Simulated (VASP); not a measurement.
# Geometry relaxation, with input and output: Sn₄Pd (part 1 of 3)

- system: Sn₄Pd (Ccce, 10 atoms in the cell)
- method: Kohn-Sham DFT of a periodic cell, PBEsol, VASP PAW PBE potentials, recommended, no spin polarisation (VASP 6.6.1)

The structure derives from an entry of the Crystallography Open Database.

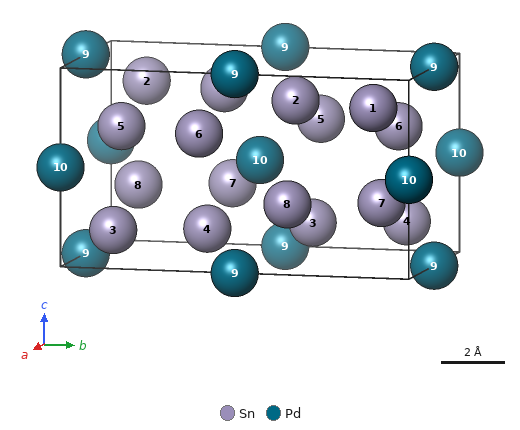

Figure 1. The input geometry (spheres-only view of the cell 2 times as large as that of the calculation, set on its symmetry axes, seen slightly off an axis; atoms are numbered from 1 in the order of the input).

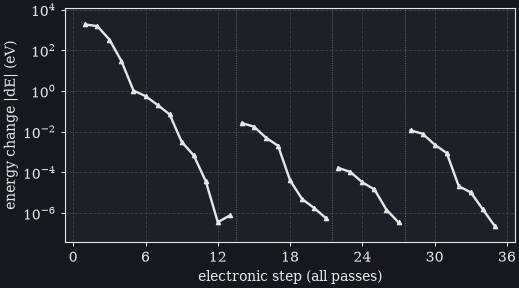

Figure 2. Convergence of the self-consistent field: energy change |dE| against the electronic step. Each stretch between dotted lines is the SCF of one geometry step of a relaxation. The 4 ionic steps take 6 to 13 electronic steps each.

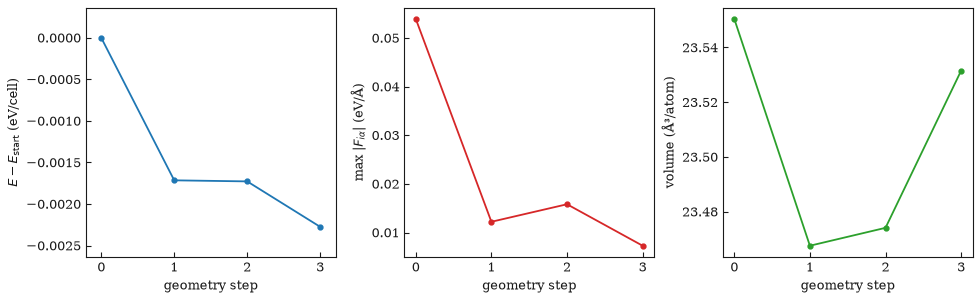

Figure 3. Progress of the relaxation, step by step (steps are counted from 0). Over 3 geometry steps the energy falls by 2.3 meV per cell of the calculation. The largest force component goes from 0.054 to 0.0073 eV/Å. No atom moves by more than 0.005 Å relative to the cell. Cell: a = b 6.567 → 6.578 Å (+0.2 %), c 6.389 → 6.382 Å (−0.1 %), γ 121.3° → 121.6°. Volume −0.1 %. Distances before and after: Sn1–Sn2 3.010 → 3.025 Å, Sn1–Sn4 3.073 → 3.065 Å, Sn1–Pd9 2.799 → 2.794 Å. The space group stays Ccce (No. 68). (Atoms are counted from 1 in the order of the input.)

The input and output of the run follow.

## INCAR
```
SYSTEM = Sn4Pd
ALGO     = Normal         ! electronic algorithm
EDIFF    = 1E-6           ! SCF threshold, eV
EDIFFG   = -0.01          ! ionic threshold
ENCUT    = 600            ! plane-wave cutoff, eV
GGA      = PS             ! functional
IBRION   = 2              ! ionic algorithm
ISIF     = 3              ! what is computed and relaxed
ISMEAR   = 1              ! smearing method
KPAR     = 4            
LASPH    = .TRUE.         ! aspherical terms in the spheres
LCHARG   = .FALSE.        ! write CHGCAR
LREAL    = .FALSE.        ! projectors in reciprocal space
LWAVE    = .FALSE.        ! write WAVECAR
NELM     = 80             ! most SCF steps
NSW      = 90             ! ionic steps
PREC     = Accurate       ! precision mode
SIGMA    = 0.1            ! smearing width, eV
```

## KPOINTS
```
k-points
0
G
  8 8 6
  0 0 0
```

## POSCAR
```
Sn4Pd
1.0
    3.2208500000     -5.7226000000      0.0000000000
    3.2208500000      5.7226000000      0.0000000000
    0.0000000000      0.0000000000      6.3886000000
Sn Pd
8 2
Direct
    0.9579200000      0.7045400000      0.8301000000
    0.0420800000      0.2954600000      0.8301000000
    0.7045400000      0.9579200000      0.1699000000
    0.2954600000      0.0420800000      0.1699000000
    0.5420800000      0.7954600000      0.6699000000
    0.4579200000      0.2045400000      0.6699000000
    0.7954600000      0.5420800000      0.3301000000
    0.2045400000      0.4579200000      0.3301000000
    0.5000000000      0.5000000000      0.0000000000
    0.0000000000      0.0000000000      0.5000000000
```

Launch command:
```bash
cat potpaw_PBE.64/Sn_d/POTCAR potpaw_PBE.64/Pd/POTCAR > POTCAR
mpirun -np 4 vasp_std > vasp.out
```

## OSZICAR
```
N       E                     dE             d eps       ncg     rms          rms(c)
DAV:   1     0.186611455607E+04    0.18661E+04   -0.64902E+04 14282   0.291E+03
DAV:   2     0.320251293355E+03   -0.15459E+04   -0.15065E+04 13272   0.868E+02
DAV:   3    -0.188103158476E+02   -0.33906E+03   -0.32679E+03 13648   0.278E+02
DAV:   4    -0.485372029869E+02   -0.29727E+02   -0.28807E+02 15264   0.832E+01
DAV:   5    -0.495949188720E+02   -0.10577E+01   -0.10519E+01 14700   0.162E+01    0.102E+01
DAV:   6    -0.490323989257E+02    0.56252E+00   -0.32271E+00 14643   0.910E+00    0.458E+00
DAV:   7    -0.488265005853E+02    0.20590E+00   -0.85028E-01 14596   0.574E+00    0.311E+00
DAV:   8    -0.487550602348E+02    0.71440E-01   -0.27733E-01 14356   0.254E+00    0.501E-01
DAV:   9    -0.487518626016E+02    0.31976E-02   -0.40193E-02 17121   0.121E+00    0.304E-01
DAV:  10    -0.487511727373E+02    0.68986E-03   -0.68753E-03 17769   0.446E-01    0.617E-02
DAV:  11    -0.487511353111E+02    0.37426E-04   -0.44050E-04 14648   0.113E-01    0.360E-02
DAV:  12    -0.487511356689E+02   -0.35786E-06   -0.56714E-05 16554   0.337E-02    0.810E-03
DAV:  13    -0.487511348941E+02    0.77484E-06   -0.63050E-06 11576   0.152E-02
   1 F= -.48751135E+02 E0= -.48751643E+02  d E =-.487511E+02
       N       E                     dE             d eps       ncg     rms          rms(c)
DAV:   1    -0.487777362515E+02   -0.26601E-01   -0.93560E-01 17525   0.591E+00    0.956E-01
DAV:   2    -0.487599564092E+02    0.17780E-01   -0.76480E-02 15264   0.238E+00    0.496E-01
DAV:   3    -0.487548614568E+02    0.50950E-02   -0.14450E-02 15997   0.918E-01    0.263E-01
DAV:   4    -0.487528130011E+02    0.20485E-02   -0.46780E-03 15936   0.513E-01    0.667E-02
DAV:   5    -0.487528535206E+02   -0.40519E-04   -0.16449E-03 15680   0.266E-01    0.355E-02
DAV:   6    -0.487528486153E+02    0.49052E-05   -0.99543E-05 14649   0.592E-02    0.178E-02
DAV:   7    -0.487528504039E+02   -0.17886E-05   -0.94480E-06 14597   0.161E-02    0.665E-03
DAV:   8    -0.487528498560E+02    0.54792E-06   -0.21449E-06  9731   0.986E-03
   2 F= -.48752850E+02 E0= -.48753442E+02  d E =-.171496E-02
       N       E                     dE             d eps       ncg     rms          rms(c)
DAV:   1    -0.487530178189E+02   -0.16742E-03   -0.58630E-03 16930   0.474E-01    0.759E-02
DAV:   2    -0.487529118112E+02    0.10601E-03   -0.49919E-04 15236   0.195E-01    0.391E-02
DAV:   3    -0.487528791360E+02    0.32675E-04   -0.92793E-05 16905   0.735E-02    0.210E-02
DAV:   4    -0.487528645475E+02    0.14589E-04   -0.28612E-05 15795   0.404E-02    0.545E-03
DAV:   5    -0.487528630819E+02    0.14655E-05   -0.99794E-06 14398   0.201E-02    0.284E-03
DAV:   6    -0.487528627292E+02    0.35275E-06   -0.54758E-07  7784   0.453E-03
   3 F= -.48752863E+02 E0= -.48753449E+02  d E =-.172784E-02
       N       E                     dE             d eps       ncg     rms          rms(c)
DAV:   1    -0.487645997774E+02   -0.11737E-01   -0.36265E-01 15648   0.400E+00    0.653E-01
DAV:   2    -0.487566687109E+02    0.79311E-02   -0.40427E-02 14870   0.166E+00    0.344E-01
DAV:   3    -0.487543414544E+02    0.23273E-02   -0.67795E-03 16281   0.618E-01    0.170E-01
DAV:   4    -0.487534425604E+02    0.89889E-03   -0.20370E-03 16611   0.341E-01    0.456E-02
DAV:   5    -0.487534214495E+02    0.21111E-04   -0.56905E-04 14798   0.149E-01    0.240E-02
DAV:   6    -0.487534109996E+02    0.10450E-04   -0.46460E-05 14557   0.405E-02    0.991E-03
DAV:   7    -0.487534094661E+02    0.15335E-05   -0.42668E-06 11580   0.108E-02    0.449E-03
DAV:   8    -0.487534092404E+02    0.22568E-06   -0.13598E-06  8069   0.107E-02
   4 F= -.48753409E+02 E0= -.48753997E+02  d E =-.546511E-03
```

## Parts of OUTCAR
```
SYSTEM = Sn4Pd
   EDIFF = 1E-6
   EDIFFG = -0.01
   ENCUT = 600
   GGA = PS
   IBRION = 2
   ISIF = 3
   ISMEAR = 1
   LASPH = .TRUE.
   LREAL = .FALSE.
   NELM = 80
   NSW = 90
   PREC = Accurate

 ion  position               nearest neighbor table
   1  0.958  0.705  0.830-  10 2.78   9 2.80   2 3.01   4 3.07   5 3.25   7 3.36   7 3.36   6 3.38
                             6 3.38   3 3.62   2 3.62   5 3.71
   2  0.042  0.295  0.830-  10 2.78   9 2.80   1 3.01   3 3.07   6 3.25   8 3.36   8 3.36   5 3.38
                             5 3.38   4 3.62   1 3.62   6 3.71
   3  0.705  0.958  0.170-  10 2.78   9 2.80   4 3.01   2 3.07   7 3.25   5 3.36   5 3.36   8 3.38
                             8 3.38   1 3.62   4 3.62   7 3.71
   4  0.295  0.042  0.170-  10 2.78   9 2.80   3 3.01   1 3.07   8 3.25   6 3.36   6 3.36   7 3.38
                             7 3.38   2 3.62   3 3.62   8 3.71
   5  0.542  0.795  0.670-   9 2.78  10 2.80   6 3.01   8 3.07   1 3.25   3 3.36   3 3.36   2 3.38
                             2 3.38   7 3.62   6 3.62   1 3.71
   6  0.458  0.205  0.670-   9 2.78  10 2.80   5 3.01   7 3.07   2 3.25   4 3.36   4 3.36   1 3.38
                             1 3.38   8 3.62   5 3.62   2 3.71
   7  0.795  0.542  0.330-   9 2.78  10 2.80   8 3.01   6 3.07   3 3.25   1 3.36   1 3.36   4 3.38
                             4 3.38   5 3.62   8 3.62   3 3.71
   8  0.205  0.458  0.330-   9 2.78  10 2.80   7 3.01   5 3.07   4 3.25   2 3.36   2 3.36   3 3.38
                             3 3.38   6 3.62   7 3.62   4 3.71
   9  0.500  0.500  0.000-   5 2.78   6 2.78   7 2.78   8 2.78   1 2.80   2 2.80   3 2.80   4 2.80

  10  0.000  0.000  0.500-   1 2.78   2 2.78   3 2.78   4 2.78   5 2.80   6 2.80   7 2.80   8 2.80

  LATTYP: Found a base centered orthorhombic cell.
 ALAT       =     6.4417000000
 B/A-ratio  =     1.7767359548
 C/A-ratio  =     0.9917568344

  Lattice vectors:

 A1 = (   3.2208500000,  -5.7226000000,   0.0000000000)
 A2 = (   3.2208500000,   5.7226000000,   0.0000000000)
 A3 = (   0.0000000000,   0.0000000000,   6.3886000000)

Analysis of symmetry for initial positions (statically):
=====================================================================
 Subroutine PRICEL returns:
 Original cell was already a primitive cell.

 Routine SETGRP: Setting up the symmetry group for a
 base centered orthorhombic supercell.

 Subroutine GETGRP returns: Found  8 space group operations
 (whereof  4 operations were pure point group operations)
 out of a pool of  8 trial point group operations.

The static configuration has the point symmetry D_2 .
 The point group associated with its full space group is D_2h.

Analysis of symmetry for dynamics (positions and initial velocities):
=====================================================================
 Subroutine PRICEL returns:
 Original cell was already a primitive cell.

 Routine SETGRP: Setting up the symmetry group for a
 base centered orthorhombic supercell.

 Subroutine GETGRP returns: Found  8 space group operations
 (whereof  4 operations were pure point group operations)
 out of a pool of  8 trial point group operations.

The dynamic configuration has the point symmetry D_2 .
 The point group associated with its full space group is D_2h.

 Subroutine INISYM returns: Found  8 space group operations
 (whereof  4 operations are pure point group operations),
 and found     1 'primitive' translations

----------------------------------------------------------------------------------------

                                     Primitive cell

  volume of cell :     235.5047

  direct lattice vectors                    reciprocal lattice vectors
     3.220850000 -5.722600000  0.000000000     0.155238524 -0.087372872  0.000000000
     3.220850000  5.722600000  0.000000000     0.155238524  0.087372872  0.000000000
     0.000000000  0.000000000  6.388600000     0.000000000  0.000000000  0.156528817

  length of vectors
     6.566736288  6.566736288  6.388600000     0.178137638  0.178137638  0.156528817

  position of ions in fractional coordinates (direct lattice)
     0.957920000  0.704540000  0.830100000
     0.042080000  0.295460000  0.830100000
     0.704540000  0.957920000  0.169900000
     0.295460000  0.042080000  0.169900000
     0.542080000  0.795460000  0.669900000
     0.457920000  0.204540000  0.669900000
     0.795460000  0.542080000  0.330100000
     0.204540000  0.457920000  0.330100000
     0.500000000  0.500000000  0.000000000
     0.000000000  0.000000000  0.500000000

  ion indices of the primitive-cell ions
   primitive index   ion index
                 1           1
                 2           2
                 3           3
                 4           4
                 5           5
                 6           6
                 7           7
                 8           8
                 9           9
                10          10

----------------------------------------------------------------------------------------

 KPOINTS: k-points

Automatic generation of k-mesh.
 Grid dimensions read from file:
 generate k-points for:    8    8    6

 Generating k-lattice:

  Cartesian coordinates                     Fractional coordinates (reciprocal lattice)
     0.019404815 -0.010921609  0.000000000     0.125000000  0.000000000  0.000000000
     0.019404815  0.010921609  0.000000000     0.000000000  0.125000000  0.000000000
     0.000000000  0.000000000  0.026088136     0.000000000  0.000000000  0.166666667

  Length of vectors
     0.022267205  0.022267205  0.026088136

  Shift w.r.t. Gamma in fractional coordinates (k-lattice)
     0.000000000  0.000000000  0.000000000

 Subroutine IBZKPT returns following result:
 ===========================================

 Found     84 irreducible k-points:

 Following reciprocal coordinates:
            Coordinates               Weight
  0.000000  0.000000  0.000000      1.000000
  0.125000  0.000000  0.000000      4.000000
  0.250000  0.000000  0.000000      4.000000
  0.375000  0.000000  0.000000      4.000000
  0.500000  0.000000  0.000000      2.000000
  0.125000  0.125000  0.000000      2.000000
  0.250000  0.125000  0.000000      4.000000
  0.375000  0.125000  0.000000      4.000000
  0.500000  0.125000  0.000000      4.000000
 -0.375000  0.125000  0.000000      4.000000
 -0.250000  0.125000  0.000000      4.000000
 -0.125000  0.125000  0.000000      2.000000
  0.250000  0.250000  0.000000      2.000000
  0.375000  0.250000  0.000000      4.000000
  0.500000  0.250000  0.000000      4.000000
 -0.375000  0.250000  0.000000      4.000000
 -0.250000  0.250000  0.000000      2.000000
  0.375000  0.375000  0.000000      2.000000
  0.500000  0.375000  0.000000      4.000000
 -0.375000  0.375000  0.000000      2.000000
  0.500000  0.500000  0.000000      1.000000
  0.000000  0.000000  0.166667      2.000000
  0.125000  0.000000  0.166667      8.000000
  0.250000  0.000000  0.166667      8.000000
 [... further k-points ...]
   k-points           NKPTS =     84   k-points in BZ     NKDIM =     84   number of bands    NBANDS=     79
   number of dos      NEDOS =    301   number of ions     NIONS =     10
   total plane-waves  NPLWV = 157464
   dimension x,y,z NGX =    54 NGY =   54 NGZ =   54
   dimension x,y,z NGXF=   108 NGYF=  108 NGZF=  108
   ions per type =               8   2
   NGX,Y,Z   is equivalent  to a cutoff of  13.67, 13.67, 14.05 a.u.
   NGXF,Y,Z  is equivalent  to a cutoff of  27.34, 27.34, 28.10 a.u.
 SYSTEM =  Sn4Pd
   PREC   = accura    normal or accurate (medium, high low for compatibility)
   ISTART =      0    job   : 0-new  1-cont  2-samecut
   ICHARG =      2    charge: 1-file 2-atom 10-const
   ISPIN  =      1    spin polarized calculation?
   LNONCOLLINEAR =      F non collinear calculations
   LSORBIT =      F    spin-orbit coupling
   LASPH  =      T    aspherical Exc in radial PAW
   ENCUT  =  600.0 eV  44.10 Ry    6.64 a.u.  13.12 13.12 12.76*2*pi/ulx,y,z
   NELM   =     80;   NELMIN=  2; NELMDL= -5     # of ELM steps
   EDIFF  = 0.1E-05   stopping-criterion for ELM
   LREAL  =      F    real-space projection
   EDIFFG = -.1E-01   stopping-criterion for IOM
   NSW    =     90    number of steps for IOM
   IBRION =      2    ionic relax: 0-MD 1-quasi-New 2-CG
   NFREE  =      1    steps in history (QN), initial steepest desc. (CG)
   ISIF   =      3    stress and relaxation
   ISYM   =      2    0-nonsym 1-usesym 2-fastsym
   POTIM  = 0.5000    time-step for ionic-motion
   TEBEG  =    0.0;   TEEND  =   0.0 temperature during run
   PSTRESS=    0.0 pullay stress
   NELECT =     132.0000    total number of electrons
   NUPDOWN=      -1.0000    fix difference up-down
   EMIN   =  10.00;   EMAX   =-10.00  energy-range for DOS
   EFERMI =   0.00;   METHOD = LEGACY
   ISMEAR =     1;   SIGMA  =   0.10  broadening in eV -4-tet -1-fermi 0-gaus
   EFERMI_NEDOS =   21; number of points for ismear=-14 and -15
   IALGO  =     38    algorithm
   IMIX   =      4    mixing-type and parameters
     AMIX     =   0.40;   BMIX     =  1.00
     AMIX_MAG =   1.60;   BMIX_MAG =  1.00
  volume/ion in A,a.u.               =      23.55       158.93
  Fermi-wavevector in a.u.,A,eV,Ry     =   1.349790  2.550734 24.788912  1.821934
  Thomas-Fermi vector in A             =   2.477348
   LORBIT       =      0    0 simple, 1 ext, 2 COOP (PROOUT), +10 PAW based schemes
   GGA     = PS    functional components
   LHFCALC =     F    Hartree Fock is set to
   AEXX    =    0.0000 exact exchange contribution
   IVDW    =     0    specifies the selected vdW correction
   LEPSILON=     F    determine dielectric tensor
   LRPA    =     F    only Hartree local field effects (RPA)
 conjugate gradient relaxation of ions
 non-spin polarized calculation
 Methfessel and Paxton  Order N= 1 SIGMA  =   0.10
  energy-cutoff  :      600.00
  volume of cell :      235.50
 maximum number of plane-waves:      7884
 NGX is ok and might be reduce to    54
   NGX = 27   NGY = 27   NGZ = 25
```

The PBEsol cell relaxation behind this (10 atoms in its input) took 17 min on 4 MPI ranks of AMD EPYC 9R45 (Zen 5). The host was shared, so the time is rough.
